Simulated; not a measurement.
## CH2NSi (charge −1): single-point calculation

The run: single-point calculation of CH2NSi, charge −1. Method and program: RKS PBE0-D4/def2-TZVPPD.

The geometry is a minimum found at another level. The geometry comes from this level: PBE0-D4/def2-TZVPD.

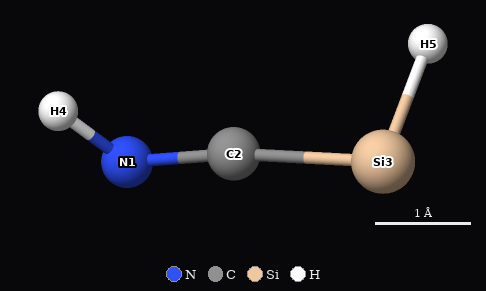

The structure (ball-and-stick view, seen at a tilt; atoms are numbered from 1 in the order of the input). Bond lengths as drawn: C–N 1.25 Å, C–Si 1.75 Å, H–N 1.03 Å and H–Si 1.54 Å.

Input file
```yaml
crystal:
  periodic: [false, false, false]
  atoms:
    - {symbol: N, position_ang: [-1.035697, -0.644104, -0.738419]}
    - {symbol: C, position_ang: [0.006623, -0.271123, -0.163784]}
    - {symbol: Si, position_ang: [1.559984, 0.085320, 0.564168]}
    - {symbol: H, position_ang: [-1.828259, -0.766641, -0.098720]}
    - {symbol: H, position_ang: [1.297349, 1.596548, 0.436765]}
basis:
  gaussian: {orbitals: "def2-TZVPPD.json"}
total_charge: -1
hamiltonian: {xc: pbe0, dispersion: d4}
output: {orbitals: {seedname: orbitals}}
```

Run on 2 threads of Arm Neoverse V2, 23 GiB of memory available, shared host.

Run as:
```bash
dft run in.yaml --threads 2 --pin off --events-out ev --progress --plain --max-ram 4352MiB
```

Output
```
Functional definition: PBE0
  name "PBE0"
  cite "Adamo & Barone, J. Chem. Phys. 110, 6158 (1999) doi:10.1063/1.478522"
  cite "Perdew, Burke & Ernzerhof, Phys. Rev. Lett. 77, 3865 (1996) doi:10.1103/PhysRevLett.77.3865"
  parent pbe
  parameter a = 0.25
  parameter kappa = 0.804
  parameter beta = 0.06672455060314922
  exchange = (1 - a)*pbe_x(kappa = kappa, mu = beta*pi^2/3) + a*exact_x
  correlation = pbe_c(beta = beta)
793 factors; their error is unknown
mean field evaluation 1: about -10429.7089 eV, gradient 1.5e1 eV
mean field evaluation 2: about -10429.6814 eV, gradient 1.6e1 eV
mean field evaluation 4: about -10430.5427 eV, gradient 2.0e0 eV
mean field evaluation 8: about -10430.5805 eV, gradient 2.7e-1 eV
mean field evaluation 16: about -10430.5805 eV, gradient 2.1e-5 eV
mean field -10430.58054989 eV, -383.3167651070 hartree, gradient 2.1e-5 eV, S^2 0.000000; 0 other end points of the search recorded, 0 dependent functions left out
reference -10430.58058098 eV, -383.3167662496 hartree; 15, 15 occupied and 141, 141 virtual orbitals, 793 factors
Total energy: -10430.67088597 eV, -383.3200848968 hartree
```

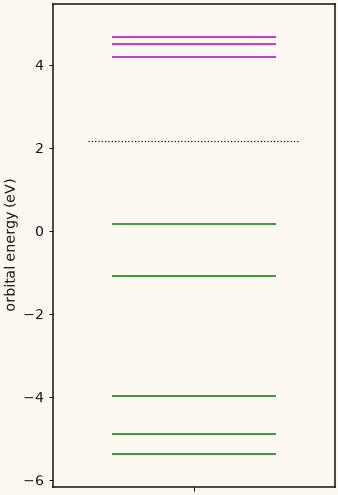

Orbital energies near the frontier; the dotted line parts filled from empty levels, and levels within 0.02 eV of each other stand side by side. Highest filled 0.16 eV, lowest empty 4.18 eV, 4.02 eV apart.

Results in brief

- outcome: converged
- total energy: −10430.6709 eV
- mean-field energy: −10430.5806 eV
- dispersion energy: −0.0903 eV
- SCF solution under orbital rotations: stable
- HOMO: 0.16 eV
- LUMO: 4.18 eV
- wall time: 1.7 s (CPU time 3.1 s)
- peak memory: 0.24 GiB

The highest filled orbital lies above zero: either the extra electron isn't bound at this level, or the self-interaction error of the functional lifts the level.
